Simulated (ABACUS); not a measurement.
System: ZnO, space group P6_3mc (No. 186).

Input of the run:
```
INPUT_PARAMETERS
suffix              ZnO
calculation         scf
basis_type          pw
pseudo_dir          ./
symmetry            1
dft_functional      scan
ecutwfc             97
pseudo_rcut         10
nspin               1
nbands              32
ks_solver           dav
smearing_method     fd
smearing_sigma      0.00367493
scf_thr             1e-08
scf_nmax            100
mixing_type         broyden
mixing_beta         0.7
cal_force           1
cal_stress          1
mixing_tau          1
kpar                4
```

Launched with:
```bash
OMP_NUM_THREADS=1 mpirun -np 4 abacus > log
```

Method: DFT in plane waves or numerical atomic orbitals with pseudopotentials, no spin polarisation; energies at scaled volumes of the given cell, shape and fractions fixed, counted from the fit's minimum, third-order Birch-Murnaghan fit (ABACUS 3.10.1). Level: SCAN.

k mesh 6×6×3; occupations Fermi–Dirac; smearing width 0.05 eV; potentials SG15 ONCV 1.2 PBE; wave cutoff 1320 eV; density cutoff 5279 eV; program settings basis pw.

Predict the energy and pressure against volume. The volume takes the values 11.19, 11.66, 12.14, 12.61 Å³/atom.

A third-order Birch–Murnaghan fit gives V0 = 11.80 Å³/atom, B0 = 151 GPa and B′ = 4.8. The energy is 16.71 meV/atom at volume 11.19 Å³/atom and 23.31 meV/atom at 12.61 Å³/atom; the lowest computed point is at volume 11.66 Å³/atom (0.77 meV/atom), and no other minimum shows. The pressure falls from 9.06 GPa at volume 11.19 Å³/atom to −8.68 GPa at 12.61 Å³/atom, and changes sign near 11.80 Å³/atom.

```json
{"volume (Å³/atom)": "11.19", "energy (meV/atom)": "16.71", "pressure (GPa)": "9.06"}
{"volume (Å³/atom)": "11.66", "energy (meV/atom)": "0.77", "pressure (GPa)": "1.74"}
{"volume (Å³/atom)": "12.14", "energy (meV/atom)": "4.34", "pressure (GPa)": "-4.05"}
{"volume (Å³/atom)": "12.61", "energy (meV/atom)": "23.31", "pressure (GPa)": "-8.68"}
```

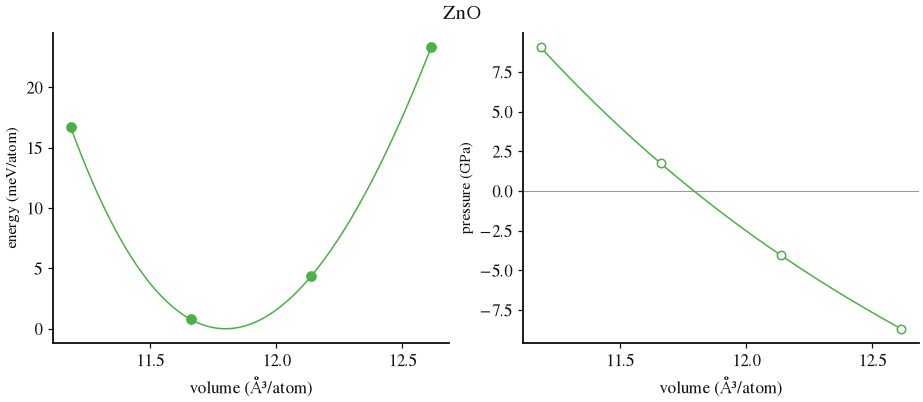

Caveats: shape and atomic fractions are frozen while scaling, which makes layered, chain and framework solids too stiff.

Run times: 5 timed runs behind this (SCAN equation of state; inputs of 4 atoms) took 2.5 to 11 min of wall time each (median 2.9 min), on 4 MPI ranks of AMD EPYC 7R13 (Zen 3). The hosts were shared with other jobs, which can slow a run.
